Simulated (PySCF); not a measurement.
**Si2H4ClF: energy and gradient calculation**

The run: energy and gradient calculation of Si2H4ClF, SMILES F[SiH]([SiH3])Cl. Method and program: B3LYP/6-31G*, RKS (PySCF 2.14.0).

The geometry comes from this level: PBE0-D4/def2-TZVP. Figures and captions count atoms from 1; the log counts them from 0 in places.

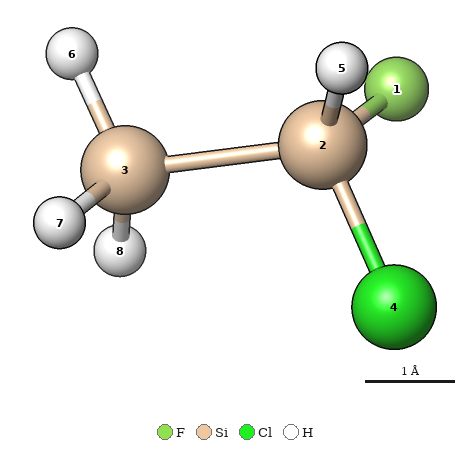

Fig. 1: The input geometry (ball-and-stick view, seen at a tilt; atoms are numbered from 1 in the order of the input). Bond lengths as drawn: Cl–Si 2.05 Å, F–Si 1.60 Å, H–Si 1.48 to 1.49 Å and Si–Si 2.34 Å.

Input (run.py)
```python
import pyscf.grad
from pyscf import gto, dft

molecule = gto.M(
    atom='''
F       -1.329000       1.796800       0.161200
Si      -0.382900       0.812800      -0.667700
Si       0.539000      -0.793000       0.761300
Cl      -1.534100      -0.130100      -2.075900
H        0.596600       1.655400      -1.392300
H        1.355700      -0.131100       1.812300
H        1.403500      -1.693800      -0.044400
H       -0.556600      -1.574100       1.389600
''',
    basis='6-31g*',
    verbose=4,
    max_memory=1860,
)

myscf = dft.RKS(molecule)
myscf.xc = 'b3lyp'
myscf.grids.level = 5
myscf.conv_tol = 1e-10
myscf.kernel()
if not myscf.converged:
    myscf = myscf.newton().run(myscf.mo_coeff, myscf.mo_occ)

etot = myscf.e_tot
print('Final energy', etot)
grad = myscf.Gradients().kernel()
dip = myscf.dip_moment()
pop, q = myscf.mulliken_pop()
```

Run as:
```bash
OMP_NUM_THREADS=1 python run.py
```

Log
```
PySCF version 2.14.0

[INPUT] num. atoms = 8
[INPUT] num. electrons = 58
[INPUT] charge = 0
[INPUT] spin (= nelec alpha-beta = 2S) = 0
[INPUT] symmetry False subgroup None
[INPUT] Mole.unit = angstrom
[INPUT] Symbol           X                Y                Z      unit          X                Y                Z       unit  Magmom
[INPUT]  1 F     -1.329000000000   1.796800000000   0.161200000000 AA   -2.511446019547   3.395459900619   0.304623851280 Bohr   0.0
[INPUT]  2 Si    -0.382900000000   0.812800000000  -0.667700000000 AA   -0.723576133096   1.535969394046  -1.261770133372 Bohr   0.0
[INPUT]  3 Si     0.539000000000  -0.793000000000   0.761300000000 AA    1.018562381141  -1.498552816780   1.438648498631 Bohr   0.0
[INPUT]  4 Cl    -1.534100000000  -0.130100000000  -2.075900000000 AA   -2.899028847695  -0.245853368806  -3.922882461985 Bohr   0.0
[INPUT]  5 H      0.596600000000   1.655400000000  -1.392300000000 AA    1.127410605916   3.128252626605  -2.631065683232 Bohr   0.0
[INPUT]  6 H      1.355700000000  -0.131100000000   1.812300000000 AA    2.561901707073  -0.247743094930   3.424750655549 Bohr   0.0
[INPUT]  7 H      1.403500000000  -1.693800000000  -0.044400000000 AA    2.652230615827  -3.200818109788  -0.083903839931 Bohr   0.0
[INPUT]  8 H     -0.556600000000  -1.574100000000   1.389600000000 AA   -1.051821560933  -2.974617892678   2.625963422696 Bohr   0.0

nuclear repulsion = 276.204993626189
number of shells = 38
number of NR pGTOs = 196
number of NR cGTOs = 76
basis = 6-31g*
ecp = {}

******** <class 'pyscf.dft.rks.RKS'> ********
method = RKS
initial guess = minao
damping factor = 0
level_shift factor = 0
DIIS = <class 'pyscf.scf.diis.CDIIS'>
diis_start_cycle = 1
diis_space = 8
diis_damp = 0
SCF conv_tol = 1e-10
SCF conv_tol_grad = None
SCF max_cycles = 50
direct_scf = True
direct_scf_tol = 1e-13
XC library pyscf.dft.libxc version 7.0.0
    S. Lehtola, C. Steigemann, M. J.T. Oliveira, and M. A.L. Marques.,  SoftwareX 7, 1–5 (2018)
XC functionals = b3lyp
    P. J. Stephens, F. J. Devlin, C. F. Chabalowski, and M. J. Frisch.,  J. Phys. Chem. 98, 11623 (1994)
radial grids:
    Treutler-Ahlrichs [JCP 102, 346 (1995); DOI:10.1063/1.469408] (M4) radial grids

becke partition: Becke, JCP 88, 2547 (1988); DOI:10.1063/1.454033
pruning grids: <function nwchem_prune>
grids dens level: 5
symmetrized grids: False
atomic radii adjust function: <function treutler_atomic_radii_adjust>
small_rho_cutoff = 0
Set gradient conv threshold to 1e-05
Initial guess from minao.
tot grids = 268192
init E= -1141.59401259314
  HOMO = -0.298092201544645  LUMO = -0.0422440464104628  gap/eV = 6.96198
cycle= 1 E= -1141.45538688788  delta_E= 0.139  |g|= 0.602  |ddm|= 2.47
  HOMO = -0.28274795839192  LUMO = -0.0299101688319756  gap/eV = 6.88007
cycle= 2 E= -1141.3408173381  delta_E= 0.115  |g|= 1.03  |ddm|= 1.43
  HOMO = -0.295516155881351  LUMO = -0.0173684216474177  gap/eV = 7.56879
cycle= 3 E= -1141.52366755148  delta_E= -0.183  |g|= 0.0652  |ddm|= 0.915
  HOMO = -0.297965627723388  LUMO = -0.0144227407578876  gap/eV = 7.71559
cycle= 4 E= -1141.52461431277  delta_E= -0.000947  |g|= 0.0277  |ddm|= 0.12
  HOMO = -0.298851849177141  LUMO = -0.0159769281914071  gap/eV = 7.69742
cycle= 5 E= -1141.52484538277  delta_E= -0.000231  |g|= 0.0024  |ddm|= 0.0388
  HOMO = -0.298497597920981  LUMO = -0.0156552505488832  gap/eV = 7.69653
cycle= 6 E= -1141.5248472088  delta_E= -1.83e-06  |g|= 0.000494  |ddm|= 0.00396
  HOMO = -0.29853418763844  LUMO = -0.0156903946870326  gap/eV = 7.69657
cycle= 7 E= -1141.52484727976  delta_E= -7.1e-08  |g|= 9.85e-05  |ddm|= 0.000698
  HOMO = -0.298523935540704  LUMO = -0.0156837432370858  gap/eV = 7.69647
cycle= 8 E= -1141.52484728284  delta_E= -3.08e-09  |g|= 2.68e-05  |ddm|= 0.000177
  HOMO = -0.2985274412545  LUMO = -0.0156864125181388  gap/eV = 7.69650
cycle= 9 E= -1141.52484728305  delta_E= -2.11e-10  |g|= 5.35e-06  |ddm|= 4.11e-05
  HOMO = -0.298527457852499  LUMO = -0.0156863998542671  gap/eV = 7.69650
cycle= 10 E= -1141.52484728306  delta_E= -1.14e-11  |g|= 7.58e-07  |ddm|= 7.95e-06
  HOMO = -0.298527305577588  LUMO = -0.0156862509777418  gap/eV = 7.69650
```

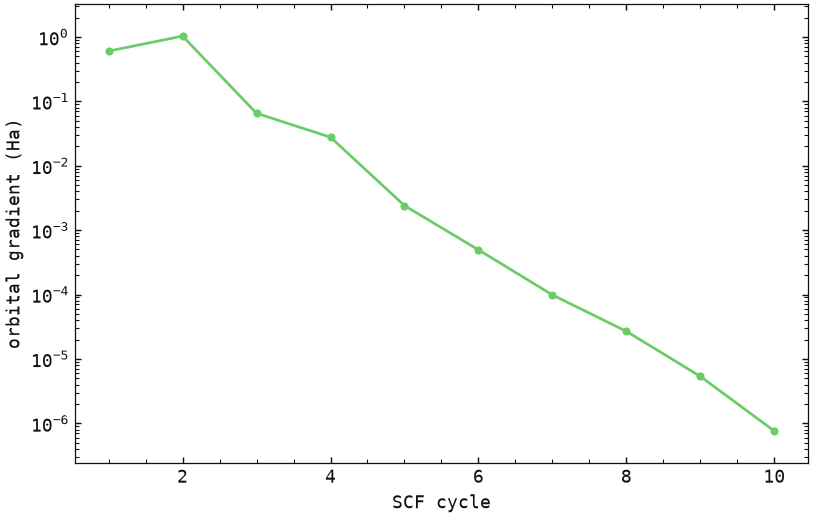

Fig. 2: Convergence of the self-consistent field: orbital gradient against the SCF cycle. The residual falls almost steadily, with no more than small rises.

```
Extra cycle  E= -1141.52484728306  delta_E= 1.36e-12  |g|= 5.29e-07  |ddm|= 1.87e-06
converged SCF energy = -1141.52484728306
Final energy -1141.52484728306

******** <class 'pyscf.grad.rks.Gradients'> for <class 'pyscf.dft.rks.RKS'> ********
unit = Eh/Bohr
grid_response = False
--------------- RKS gradients ---------------
         x                y                z
0 F     0.0080887714    -0.0087348113    -0.0071431108
1 Si    -0.0114258859     0.0032408586    -0.0006361804
2 Si    -0.0002186351    -0.0003126525     0.0004587639
3 Cl     0.0055404869     0.0045001908     0.0077387185
4 H    -0.0009845880    -0.0000982857     0.0009005258
5 H    -0.0003607544     0.0002333028    -0.0005613666
6 H    -0.0004497897     0.0006395051    -0.0002820393
7 H    -0.0001807768     0.0005229005    -0.0004867337
----------------------------------------------
Dipole moment(X, Y, Z, Debye):  1.65509, -0.32838,  0.67855
 ** Mulliken pop  **
pop of  0 F 1s            1.99723
pop of  0 F 2s            0.92854
pop of  0 F 3s            1.02756
pop of  0 F 2px           1.10414
pop of  0 F 2py           1.10146
pop of  0 F 2pz           1.11347
pop of  0 F 3px           0.69339
pop of  0 F 3py           0.68586
pop of  0 F 3pz           0.70632
pop of  0 F 3dxy          0.00301
pop of  0 F 3dyz          0.00260
pop of  0 F 3dz^2         0.00197
pop of  0 F 3dxz          0.00246
pop of  0 F 3dx2-y2       0.00242
pop of  1 Si 1s           1.99964
pop of  1 Si 2s           1.99574
pop of  1 Si 3s           0.99951
pop of  1 Si 4s           0.15078
pop of  1 Si 2px          1.98733
pop of  1 Si 2py          1.98766
pop of  1 Si 2pz          1.98722
pop of  1 Si 3px          0.53212
pop of  1 Si 3py          0.58361
pop of  1 Si 3pz          0.56614
pop of  1 Si 4px          0.07456
pop of  1 Si 4py          0.08294
pop of  1 Si 4pz          0.06922
pop of  1 Si 3dxy         0.06943
pop of  1 Si 3dyz         0.06869
pop of  1 Si 3dz^2        0.03657
pop of  1 Si 3dxz         0.06803
pop of  1 Si 3dx2-y2      0.03454
pop of  2 Si 1s           1.99970
pop of  2 Si 2s           1.99613
pop of  2 Si 3s           1.02571
pop of  2 Si 4s           0.31138
pop of  2 Si 2px          1.98778
pop of  2 Si 2py          1.98760
pop of  2 Si 2pz          1.98762
pop of  2 Si 3px          0.67198
pop of  2 Si 3py          0.67416
pop of  2 Si 3pz          0.67060
pop of  2 Si 4px          0.14481
pop of  2 Si 4py          0.15594
pop of  2 Si 4pz          0.15070
pop of  2 Si 3dxy         0.03722
pop of  2 Si 3dyz         0.03656
pop of  2 Si 3dz^2        0.00439
pop of  2 Si 3dxz         0.03856
pop of  2 Si 3dx2-y2      0.00431
pop of  3 Cl 1s           1.99966
pop of  3 Cl 2s           1.99698
pop of  3 Cl 3s           1.40673
pop of  3 Cl 4s           0.54541
pop of  3 Cl 2px          1.99110
pop of  3 Cl 2py          1.99140
pop of  3 Cl 2pz          1.99081
pop of  3 Cl 3px          1.21426
pop of  3 Cl 3py          1.24446
pop of  3 Cl 3pz          1.19312
pop of  3 Cl 4px          0.55181
pop of  3 Cl 4py          0.58448
pop of  3 Cl 4pz          0.51923
pop of  3 Cl 3dxy         0.00297
pop of  3 Cl 3dyz         0.00396
pop of  3 Cl 3dz^2        0.00262
pop of  3 Cl 3dxz         0.00550
pop of  3 Cl 3dx2-y2      0.00141
pop of  4 H 1s            0.51304
pop of  4 H 2s            0.56152
pop of  5 H 1s            0.50621
pop of  5 H 2s            0.54039
pop of  6 H 1s            0.50599
pop of  6 H 2s            0.54138
pop of  7 H 1s            0.50589
pop of  7 H 2s            0.53032
 ** Mulliken atomic charges  **
charge of    0F =     -0.37043
charge of    1Si =      0.70625
charge of    2Si =      0.11485
charge of    3Cl =     -0.24592
charge of    4H =     -0.07456
charge of    5H =     -0.04659
charge of    6H =     -0.04738
charge of    7H =     -0.03621
```

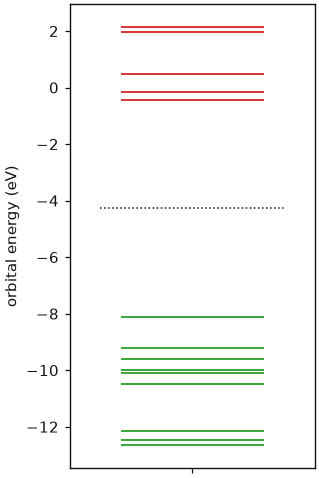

Fig. 3: Orbital energies near the frontier; the dotted line parts filled from empty levels, and levels within 0.02 eV of each other stand side by side. Highest filled −8.12 eV, lowest empty −0.43 eV, 7.69 eV apart.

Results in brief

```csv
quantity,value
outcome,converged
total energy,−1141.524847 hartree
basis functions,76
largest force,0.714 eV/Å
HOMO,−8.12 eV
LUMO,−0.43 eV
dipole moment,1.82 D
hardware,"1 thread of Intel Xeon @ 2.50GHz (Skylake/Cascade Lake), 189 GiB of memory available, shared host"
wall time,58 s
peak memory,0.75 GiB
```
